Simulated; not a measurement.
Geometry relaxation, with input and output: NiO$_{2}$ (part 1 of 2)

The run: geometry relaxation of NiO$_{2}$ (3 atoms in the cell). Method and program: DFT r2SCAN+D3(BJ)+ATM, scalar-relativistic, plane waves, PAW, no spin polarisation.

The structure derives from an entry of the Crystallography Open Database. It belongs to a series of runs on one base structure; here: dispersion relaxed: D3(BJ)+ATM.

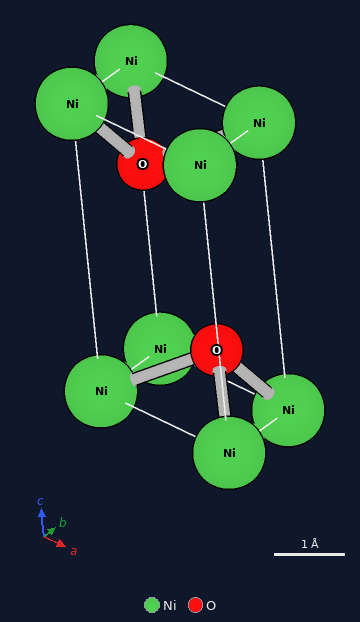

**Figure 1.** The structure as given in the input (ball-and-stick view of the reduced cell, seen slightly off an axis). An atom can appear more than once, as a periodic image. Near neighbours in the periodic cell (some may lie outside the picture): Ni has 6 O at 1.92 to 1.95 Å; O has 3 Ni at 1.92 to 1.95 Å.

**Key numbers**

| quantity | value |
| --- | --- |
| outcome | converged |
| space group (tolerance 0.01 Å) | C2/m (12) → R-3m (166) |
| electrons treated | 30 |
| free energy | −6980.1102 eV |
| Fermi energy | 8.221 eV |
| gap on the k-point mesh | 1.43 eV |
| pressure | 0.01 GPa |
| final volume | 29.73 Å³ |
| largest force (length of the vector) at the end | 0.001 eV/Å |
| final cell | a = 2.774 Å, b = 2.774 Å, c = 4.738 Å, α = 106.98°, β = 106.98°, γ = 60.00° |
| hardware | 1 thread of AMD EPYC (Zen 3), 189 GiB of memory available, shared host |
| wall time | 4.4 min |
| peak memory | 0.57 GiB |

**Input**
```yaml
crystal:
  lattice:
    - [2.4377, -1.40705, 0.0]
    - [2.4377, 1.40705, 0.0]
    - [-1.60732, 0.0, 4.52531]
  atoms:
    - { symbol: Ni, position: [0.0, 0.0, 0.0] }
    - { symbol: O, position: [0.738, 0.738, 0.231] }
    - { symbol: O, position: [0.262, 0.262, 0.769] }
basis:
  ecutwfc: 500
kpoints:
  mp_grid: { grid: [12, 12, 6] }
hamiltonian:
  xc: r2scan
  dispersion: d3bjatm
scf:
  occupations: { method: gaussian, width: 0.02 }
output:
  forces: true
  stress: true
  eigenvalues: true
relax:
  adjacent_minimum: "off"
  f_tol: 0.01
  max_steps: 60
  cell: { stress_tol: 0.05 }
```

Command:
```bash
dft run input.yaml --threads 1 --pin off --max-ram 2560MiB --backend cpu --events-out ev --progress --plain --runs-dir out
```

**What the program printed**
```
Engine: dft, x86_64-unknown-linux-gnu
Pseudopotentials: kind: paw
Pseudopotential: Ni, paw, valence charge 18, recommended cutoff 500 eV (meta_gga), Ni.paw
Pseudopotential: O, paw, valence charge 6, recommended cutoff 500 eV (meta_gga), O.paw
Functional definition: r2SCAN
  parameter k0 = 0.174
  parameter k1 = 0.065
  parameter a1 = 4.9479
  exchange = r2scan_x(k0 = k0, k1 = k1, a1 = a1)
  correlation = r2scan_c
Crystal: 3 atoms, lattice volume = 31.043 Å³
Basis set: ecut = 500 eV, 791 PW (Γ), exchange–correlation on 96×96×144 points (64 copies of the dense FFT grid, shifted against one another)
Bands: 19, of which v1, the nominal top of the filled ones, is band 15 counted from 1 (14 counted from 0)
Symmetry: 4 space group operations
Space group: C2/m (ITA 12), of the structure as read, at distance tolerance 3.1e-5 Å
k-points: 242 of 864
Non-local potential: Ni, projectors of the file, l = 0: 3, l = 1: 2, l = 2: 3, l = 3: 1
Non-local potential: O, projectors of the file, l = 0: 2, l = 1: 2, l = 2: 1
PAW form: soft (Blöchl's): semilocal exchange-correlation on the pseudo side does not see the compensation charge
PAW frozen core: Ni, regenerated for the run's functional (the file was generated under x = pbe(κ = 0.804, μ = 0.2195149727645171), c = pbe(β = 0.06672455060314922))
PAW frozen core: O, regenerated for the run's functional (the file was generated under x = pbe(κ = 0.804, μ = 0.2195149727645171), c = pbe(β = 0.06672455060314922))
PAW one-centre angular grid: Ni, 590 points (default); XC on 160 Gauss nodes
PAW one-centre angular grid: O, 302 points (default); XC on 160 Gauss nodes
Initial density: superposition of atomic densities (neutral atoms: chi_scale 0, normalization atom), corrected by the library's trained network
Initial wavefunctions: pseudopotential atomic-orbital guess
Functional: x = r2scan, c = r2scan; τ floored in thin density (d = 2e-4 eV/Å³)
SCF iter   1: F=—  HF=-6979.722226 eV  |F-HF|=—  |Δ(HF+E_count)|=         —  Δρ=2.68e-2  dr2=1.83e-1  dr2_τ=1.14e-1  ethr=1.77e-3  ⟨swp⟩=5.3  Hψ=19845  notcnv=0
preconditioner: auto → none  [insulator: Δε(μ)=1.157 eV  Ē_g=13.023 eV  σ=0.020 eV  W_gap=1.00  n_scr=8 (ndim 8)  ℏωp=31.3 eV  f_vac=0.140  D(μ)=0.00/eV (n_scr^D=0)  ε∞_Penn≈6.8]
SCF iter   2: F=—  HF=-6980.013108 eV  |F-HF|=—  |Δ(HF+E_count)|=   2.91e-1  Δρ=9.46e-2  dr2=2.14e0  dr2_τ=5.33e-2  ethr=6.10e-4  ⟨swp⟩=3.1  Hψ=10552  notcnv=0  recentre
SCF iter   3: F=—  HF=-6979.803199 eV  |F-HF|=—  |Δ(HF+E_count)|=   2.10e-1  Δρ=1.53e-2  dr2=5.15e-2  dr2_τ=9.83e-4  ethr=6.10e-4  ⟨swp⟩=3.1  Hψ=9145  notcnv=0
SCF iter   4: F=—  HF=-6979.801478 eV  |F-HF|=—  |Δ(HF+E_count)|=   1.72e-3  Δρ=7.73e-3  dr2=4.97e-3  dr2_τ=8.84e-4  ethr=1.72e-4  ⟨swp⟩=2.0  Hψ=6957  notcnv=0
SCF iter   5: F=—  HF=-6979.803230 eV  |F-HF|=—  |Δ(HF+E_count)|=   1.75e-3  Δρ=2.13e-3  dr2=9.93e-4  dr2_τ=5.23e-5  ethr=1.66e-5  ⟨swp⟩=2.9  Hψ=8992  notcnv=0
SCF iter   6: F=—  HF=-6979.803203 eV  |F-HF|=—  |Δ(HF+E_count)|=   2.74e-5  Δρ=7.11e-4  dr2=1.17e-4  dr2_τ=4.31e-6  ethr=3.31e-6  ⟨swp⟩=2.7  Hψ=7186  notcnv=0
SCF iter   7: F=—  HF=-6979.803197 eV  |F-HF|=—  |Δ(HF+E_count)|=   6.04e-6  Δρ=1.52e-4  dr2=4.09e-6  dr2_τ=1.17e-7  ethr=3.90e-7  ⟨swp⟩=1.1  Hψ=4664  notcnv=0
SCF iter   8: F=—  HF=-6979.803200 eV  |F-HF|=—  |Δ(HF+E_count)|=   3.54e-6  Δρ=3.24e-5  dr2=3.02e-7  dr2_τ=2.13e-8  ethr=1.36e-8  ⟨swp⟩=2.2  Hψ=6649  notcnv=0
SCF iter   9: F=-6979.803200 eV  HF=-6979.803200 eV  |F-HF|=1.38e-8  |Δ(HF+E_count)|=   1.63e-8  Δρ=8.17e-6  dr2=2.18e-8  dr2_τ=4.44e-10  ethr=3.33e-10  ⟨swp⟩=5.1  Hψ=19007  notcnv=0
SCF 1 converged in 9 iterations: F = -6979.803200 eV  dr2 = 2.18e-8
  greatest PAW one-centre occupation: 1.000 electrons in one spin orbital (limit 2), on the Ni atom at site 0 (counted from 0), in its partial waves of l = 0
relax step   1: F+E_penalty+E_count = -6979.80320003 eV  Δ(F+E_penalty+E_count) = +0.000e0 eV  max|allowed force component| = 2.205e0 eV/Å  Δτ_max = 0.0000 Å  P = -19.122 GPa  Ω = 31.043 Å³  (9 SCF iters, dr2 threshold 1.00e-7 eV, accepted)
Crystal: 3 atoms, lattice volume = 31.241 Å³
Basis set: ecut = 500 eV, 805 PW (Γ), exchange–correlation on 96×96×144 points (64 copies of the dense FFT grid, shifted against one another)
Initial density: handed on by an earlier stage of this run
Initial wavefunctions: those handed on with the density
iter 1 solved again at ethr=8.42e-4 eV; its pass at ethr=3.10e-3 eV (dr2=2.52e-1 eV) is discarded
SCF iter   1: F=—  HF=-6979.915553 eV  |F-HF|=—  |Δ(HF+E_count)|=         —  Δρ=3.49e-2  dr2=2.53e-1  dr2_τ=4.31e-1  ethr=8.42e-4  ⟨swp⟩=1.0  Hψ=23353  notcnv=0
preconditioner: auto → none  [insulator: Δε(μ)=1.375 eV  Ē_g=13.303 eV  σ=0.020 eV  W_gap=1.00  n_scr=8 (ndim 8)  ℏωp=31.2 eV  f_vac=0.183  D(μ)=0.00/eV (n_scr^D=0)  ε∞_Penn≈6.5]
SCF iter   2: F=—  HF=-6980.291159 eV  |F-HF|=—  |Δ(HF+E_count)|=   3.76e-1  Δρ=1.02e-1  dr2=2.50e0  dr2_τ=6.62e-2  ethr=8.42e-4  ⟨swp⟩=3.3  Hψ=9413  notcnv=0  recentre
SCF iter   3: F=—  HF=-6980.029873 eV  |F-HF|=—  |Δ(HF+E_count)|=   2.61e-1  Δρ=1.50e-2  dr2=4.05e-2  dr2_τ=1.10e-3  ethr=8.42e-4  ⟨swp⟩=3.4  Hψ=10142  notcnv=0
SCF iter   4: F=—  HF=-6980.027097 eV  |F-HF|=—  |Δ(HF+E_count)|=   2.78e-3  Δρ=3.83e-3  dr2=1.72e-3  dr2_τ=1.16e-4  ethr=1.35e-4  ⟨swp⟩=2.8  Hψ=7518  notcnv=0
SCF iter   5: F=—  HF=-6980.027515 eV  |F-HF|=—  |Δ(HF+E_count)|=   4.17e-4  Δρ=8.51e-4  dr2=5.18e-5  dr2_τ=1.69e-5  ethr=5.75e-6  ⟨swp⟩=2.2  Hψ=6232  notcnv=0
SCF iter   6: F=—  HF=-6980.027565 eV  |F-HF|=—  |Δ(HF+E_count)|=   5.04e-5  Δρ=2.41e-4  dr2=9.63e-6  dr2_τ=4.54e-7  ethr=1.73e-7  ⟨swp⟩=2.3  Hψ=7677  notcnv=0
SCF iter   7: F=—  HF=-6980.027567 eV  |F-HF|=—  |Δ(HF+E_count)|=   1.74e-6  Δρ=3.41e-5  dr2=3.66e-7  dr2_τ=2.38e-8  ethr=3.21e-8  ⟨swp⟩=2.1  Hψ=7591  notcnv=0
SCF iter   8: F=-6980.027567 eV  HF=-6980.027567 eV  |F-HF|=5.12e-8  |Δ(HF+E_count)|=   6.23e-8  Δρ=1.95e-5  dr2=8.84e-8  dr2_τ=4.18e-9  ethr=1.00e-9  ⟨swp⟩=5.0  Hψ=19484  notcnv=0
SCF 2 converged in 8 iterations: F = -6980.027567 eV  dr2 = 8.84e-8
relax step   2: F+E_penalty+E_count = -6980.02756677 eV  Δ(F+E_penalty+E_count) = -2.244e-1 eV  max|allowed force component| = 1.020e0 eV/Å  Δτ_max = 0.0743 Å  P = -12.028 GPa  Ω = 31.241 Å³  energy of the carried Pulay correction = -2.027e-4 eV  (8 SCF iters, dr2 threshold 3.00e-7 eV, accepted)
Crystal: 3 atoms, lattice volume = 30.028 Å³
Basis set: ecut = 500 eV, 743 PW (Γ), exchange–correlation on 96×96×144 points (64 copies of the dense FFT grid, shifted against one another)
iter 1 solved again at ethr=3.19e-4 eV; its pass at ethr=3.10e-3 eV (dr2=9.57e-2 eV) is discarded
SCF iter   1: F=—  HF=-6980.028908 eV  |F-HF|=—  |Δ(HF+E_count)|=         —  Δρ=2.39e-2  dr2=9.63e-2  dr2_τ=2.65e-1  ethr=3.19e-4  ⟨swp⟩=1.1  Hψ=26003  notcnv=0
preconditioner: auto → none  [insulator: Δε(μ)=1.540 eV  Ē_g=14.039 eV  σ=0.020 eV  W_gap=1.00  n_scr=8 (ndim 8)  ℏωp=31.8 eV  f_vac=0.193  D(μ)=0.00/eV (n_scr^D=0)  ε∞_Penn≈6.1]
SCF iter   2: F=—  HF=-6980.170350 eV  |F-HF|=—  |Δ(HF+E_count)|=   1.41e-1  Δρ=5.04e-2  dr2=5.82e-1  dr2_τ=1.68e-2  ethr=3.19e-4  ⟨swp⟩=3.2  Hψ=10177  notcnv=0  recentre
SCF iter   3: F=—  HF=-6980.105638 eV  |F-HF|=—  |Δ(HF+E_count)|=   6.47e-2  Δρ=1.35e-2  dr2=3.15e-2  dr2_τ=1.04e-3  ethr=3.19e-4  ⟨swp⟩=3.5  Hψ=10527  notcnv=0
SCF iter   4: F=—  HF=-6980.103067 eV  |F-HF|=—  |Δ(HF+E_count)|=   2.57e-3  Δρ=2.99e-3  dr2=1.86e-3  dr2_τ=1.72e-4  ethr=1.05e-4  ⟨swp⟩=2.3  Hψ=7589  notcnv=0
SCF iter   5: F=—  HF=-6980.102960 eV  |F-HF|=—  |Δ(HF+E_count)|=   1.08e-4  Δρ=1.38e-3  dr2=1.33e-4  dr2_τ=2.94e-5  ethr=6.22e-6  ⟨swp⟩=2.2  Hψ=6977  notcnv=0
SCF iter   6: F=—  HF=-6980.103085 eV  |F-HF|=—  |Δ(HF+E_count)|=   1.25e-4  Δρ=2.58e-4  dr2=1.30e-5  dr2_τ=6.85e-7  ethr=4.43e-7  ⟨swp⟩=2.5  Hψ=8321  notcnv=0
SCF iter   7: F=—  HF=-6980.103085 eV  |F-HF|=—  |Δ(HF+E_count)|=   2.07e-7  Δρ=8.55e-5  dr2=1.79e-6  dr2_τ=5.33e-8  ethr=4.34e-8  ⟨swp⟩=1.0  Hψ=4604  notcnv=0
SCF iter   8: F=—  HF=-6980.103085 eV  |F-HF|=—  |Δ(HF+E_count)|=   1.23e-7  Δρ=3.49e-5  dr2=3.14e-7  dr2_τ=1.34e-8  ethr=1.00e-9  ⟨swp⟩=6.0  Hψ=22830  notcnv=0
SCF iter   9: F=-6980.103085 eV  HF=-6980.103085 eV  |F-HF|=3.12e-9  |Δ(HF+E_count)|=   2.40e-8  Δρ=7.75e-6  dr2=1.12e-8  dr2_τ=6.44e-10  ethr=1.00e-9  ⟨swp⟩=4.0  Hψ=16456  notcnv=0
SCF 3 converged in 9 iterations: F = -6980.103085 eV  dr2 = 1.12e-8
relax step   3: F+E_penalty+E_count = -6980.10308460 eV  Δ(F+E_penalty+E_count) = -7.552e-2 eV  max|allowed force component| = 3.158e-1 eV/Å  Δτ_max = 0.0487 Å  P = +3.658 GPa  Ω = 30.028 Å³  energy of the carried Pulay correction = +1.062e-3 eV  (9 SCF iters, dr2 threshold 3.00e-7 eV, accepted)
Crystal: 3 atoms, lattice volume = 29.871 Å³
iter 1 solved again at ethr=9.36e-5 eV; its pass at ethr=3.10e-3 eV (dr2=2.81e-2 eV) is discarded
SCF iter   1: F=—  HF=-6980.126153 eV  |F-HF|=—  |Δ(HF+E_count)|=         —  Δρ=1.16e-2  dr2=2.76e-2  dr2_τ=5.83e-2  ethr=9.36e-5  ⟨swp⟩=1.7  Hψ=25999  notcnv=0
preconditioner: auto → none  [insulator: Δε(μ)=1.403 eV  Ē_g=13.921 eV  σ=0.020 eV  W_gap=1.00  n_scr=8 (ndim 8)  ℏωp=31.9 eV  f_vac=0.180  D(μ)=0.00/eV (n_scr^D=0)  ε∞_Penn≈6.2]
SCF iter   2: F=—  HF=-6980.137553 eV  |F-HF|=—  |Δ(HF+E_count)|=   1.14e-2  Δρ=3.19e-2  dr2=2.30e-1  dr2_τ=6.17e-3  ethr=9.22e-5  ⟨swp⟩=3.1  Hψ=9782  notcnv=0  recentre
SCF iter   3: F=—  HF=-6980.110784 eV  |F-HF|=—  |Δ(HF+E_count)|=   2.68e-2  Δρ=4.47e-3  dr2=2.39e-3  dr2_τ=1.32e-4  ethr=9.22e-5  ⟨swp⟩=3.3  Hψ=9966  notcnv=0
SCF iter   4: F=—  HF=-6980.111076 eV  |F-HF|=—  |Δ(HF+E_count)|=   2.92e-4  Δρ=1.02e-3  dr2=7.76e-5  dr2_τ=2.15e-5  ethr=7.98e-6  ⟨swp⟩=2.3  Hψ=7953  notcnv=0
SCF iter   5: F=—  HF=-6980.111148 eV  |F-HF|=—  |Δ(HF+E_count)|=   7.25e-5  Δρ=3.99e-4  dr2=8.03e-6  dr2_τ=2.13e-6  ethr=2.59e-7  ⟨swp⟩=2.0  Hψ=7613  notcnv=0
SCF iter   6: F=-6980.111163 eV  HF=-6980.111163 eV  |F-HF|=4.71e-8  |Δ(HF+E_count)|=   1.43e-5  Δρ=2.97e-5  dr2=5.26e-8  dr2_τ=9.73e-9  ethr=1.00e-9  ⟨swp⟩=5.0  Hψ=27190  notcnv=0
SCF 4 converged in 6 iterations: F = -6980.111163 eV  dr2 = 5.26e-8
relax step   4: F+E_penalty+E_count = -6980.11116261 eV  Δ(F+E_penalty+E_count) = -8.078e-3 eV  max|allowed force component| = 6.276e-2 eV/Å  Δτ_max = 0.0256 Å  P = -0.487 GPa  Ω = 29.871 Å³  energy of the carried Pulay correction = +1.229e-3 eV  (6 SCF iters, dr2 threshold 3.00e-7 eV, accepted)
Crystal: 3 atoms, lattice volume = 29.662 Å³
Basis set: ecut = 500 eV, 731 PW (Γ), exchange–correlation on 96×96×144 points (64 copies of the dense FFT grid, shifted against one another)
iter 1 solved again at ethr=1.59e-6 eV; its pass at ethr=3.10e-3 eV (dr2=4.78e-4 eV) is discarded
SCF iter   1: F=—  HF=-6980.110412 eV  |F-HF|=—  |Δ(HF+E_count)|=         —  Δρ=1.69e-3  dr2=5.20e-4  dr2_τ=2.50e-3  ethr=1.59e-6  ⟨swp⟩=2.0  Hψ=28327  notcnv=0
preconditioner: auto → none  [insulator: Δε(μ)=1.423 eV  Ē_g=13.950 eV  σ=0.020 eV  W_gap=1.00  n_scr=8 (ndim 8)  ℏωp=32.0 eV  f_vac=0.175  D(μ)=0.00/eV (n_scr^D=0)  ε∞_Penn≈6.3]
SCF iter   2: F=—  HF=-6980.112026 eV  |F-HF|=—  |Δ(HF+E_count)|=   1.61e-3  Δρ=4.26e-3  dr2=3.91e-3  dr2_τ=1.02e-4  ethr=1.59e-6  ⟨swp⟩=2.9  Hψ=10280  notcnv=0  recentre
SCF iter   3: F=—  HF=-6980.111547 eV  |F-HF|=—  |Δ(HF+E_count)|=   4.79e-4  Δρ=1.13e-3  dr2=1.41e-4  dr2_τ=9.97e-6  ethr=1.59e-6  ⟨swp⟩=2.2  Hψ=7928  notcnv=0
SCF iter   4: F=—  HF=-6980.111610 eV  |F-HF|=—  |Δ(HF+E_count)|=   6.30e-5  Δρ=5.40e-4  dr2=2.79e-5  dr2_τ=6.08e-6  ethr=4.68e-7  ⟨swp⟩=2.0  Hψ=8001  notcnv=0
SCF iter   5: F=—  HF=-6980.111634 eV  |F-HF|=—  |Δ(HF+E_count)|=   2.38e-5  Δρ=1.74e-4  dr2=4.79e-6  dr2_τ=3.78e-7  ethr=9.29e-8  ⟨swp⟩=2.0  Hψ=8228  notcnv=0
SCF iter   6: F=—  HF=-6980.111635 eV  |F-HF|=—  |Δ(HF+E_count)|=   9.70e-7  Δρ=4.92e-5  dr2=3.50e-7  dr2_τ=5.54e-9  ethr=1.60e-8  ⟨swp⟩=2.0  Hψ=6592  notcnv=0
SCF iter   7: F=-6980.111635 eV  HF=-6980.111635 eV  |F-HF|=1.57e-9  |Δ(HF+E_count)|=   1.91e-9  Δρ=6.13e-6  dr2=4.99e-9  dr2_τ=4.12e-10  ethr=1.00e-9  ⟨swp⟩=5.9  Hψ=20890  notcnv=0
SCF 5 converged in 7 iterations: F = -6980.111635 eV  dr2 = 4.99e-9
relax step   5: F+E_penalty+E_count = -6980.11163506 eV  Δ(F+E_penalty+E_count) = -4.725e-4 eV  max|allowed force component| = 3.996e-3 eV/Å  Δτ_max = 0.0038 Å  P = +0.054 GPa  Ω = 29.662 Å³  energy of the carried Pulay correction = +1.453e-3 eV  (7 SCF iters, dr2 threshold 3.00e-7 eV, accepted)
Crystal: 3 atoms, lattice volume = 29.732 Å³
iter 1 solved again at ethr=5.35e-7 eV; its pass at ethr=3.10e-3 eV (dr2=1.60e-4 eV) is discarded
```
